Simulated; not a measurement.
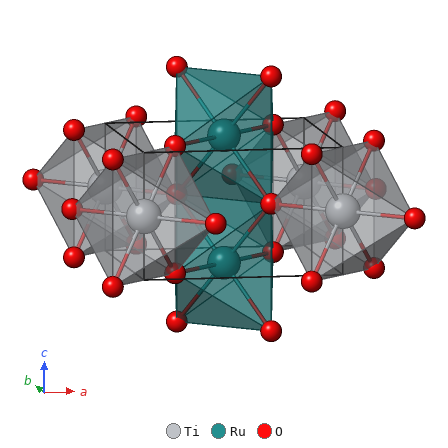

System: TiRuO₄, space group Cmmm (No. 65) (cell built by us, not taken from a database). The picture shows the cell.

Input file:
```
crystal:
  lattice:
    - [3.2717531671, -3.3267729775, 0.0]
    - [3.2717531671, 3.3267729775, 0.0]
    - [0.0, 0.0, 2.9735036499]
  atoms:
    - { symbol: Ti, position: [0.0, 0.0, 0.5] }
    - { symbol: Ru, position: [0.5, 0.5, 0.0], spin: 0.81 }
    - { symbol: O, position: [0.3017926643, 0.6982073357, 0.5] }
    - { symbol: O, position: [0.8055912885, 0.8055912885, 0.0] }
    - { symbol: O, position: [0.1944087115, 0.1944087115, 0.0] }
    - { symbol: O, position: [0.6982073357, 0.3017926643, 0.5] }
basis:
  ecutwfc: 420
kpoints:
  mp_grid: { grid: [8, 8, 12] }
hamiltonian:
  xc: pbe
scf:
  occupations: { method: gaussian, width: 0.2 }
output:
  forces: true
  stress: true
  eigenvalues: true
  populations: true
magnetization:
  spin_polarized: true
elastic:
  mode: relaxed_ion
  amplitude: 0.005
  stencil: two_point
```

Command:
```bash
dft run input.yaml --threads 1 --pin off --max-ram 2560MiB --backend cpu --events-out ev --progress --plain --runs-dir out
```

How it was computed, with an electronic-structure code: elastic stress-strain coefficients at zero temperature from small strains of the given cell, Voigt order xx yy zz yz xz xy, Cartesian axes of the cell vectors; plane waves with PAW datasets, Γ-centred k mesh. Level: PBE, collinear spin. The state reached is ferromagnetic.

```json
{"setting": "wave cutoff", "value": "420 eV"}
{"setting": "k mesh", "value": "8×8×12"}
{"setting": "occupations", "value": "Gaussian"}
{"setting": "smearing width", "value": "0.2 eV"}
{"setting": "ions", "value": "relaxed"}
{"setting": "strain amplitude", "value": "0.005"}
```

Predict the linear compressibility under hydrostatic pressure as a function of direction in the xy, xz and yz planes.

The linear compressibility is 1.69, 1.88 and 1.05 1/TPa along x, y and z. Over all directions E runs from 118 to 426 GPa, a ratio of 3.6, a strong anisotropy. E is 426 GPa along x, 305 GPa along y and 269 GPa along z, and 171 GPa along the body diagonal x + y + z. The Hill averages are K = 218 GPa and G = 93 GPa, Poisson's ratio 0.31; K/G = 2.34.

Stiffness matrix C (GPa), Voigt order:
|  | xx | yy | zz | yz | xz | xy |
| --- | --- | --- | --- | --- | --- | --- |
| xx | 478.2 | 26.1 | 135.7 | 0.0 | 0.0 | 0.0 |
| yy | 26.1 | 401.7 | 190.8 | 0.0 | 0.0 | 0.0 |
| zz | 135.6 | 190.7 | 391.0 | 0.0 | 0.0 | 0.0 |
| yz | 0.0 | 0.0 | 0.0 | 107.1 | 0.0 | 0.0 |
| xz | 0.0 | 0.0 | 0.0 | 0.0 | 90.1 | 0.0 |
| xy | 0.0 | 0.0 | 0.0 | 0.0 | 0.0 | 36.2 |

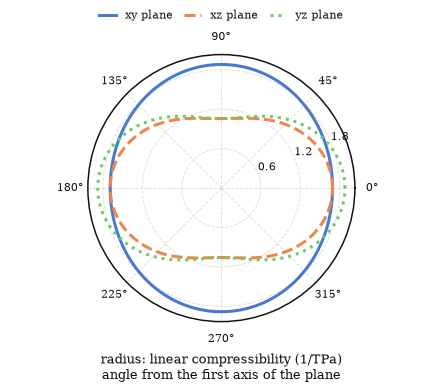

Keep in mind: cell is a saddle point at the zone centre; metal sensitive to the k mesh.

Cost: the PBE elastic-constant run behind this (6 atoms in its input) took 24 min of wall time on one thread of Intel Xeon 6975P-C (Granite Rapids), with a peak memory of 1.1 GiB. The host was shared, and the program was a development build.
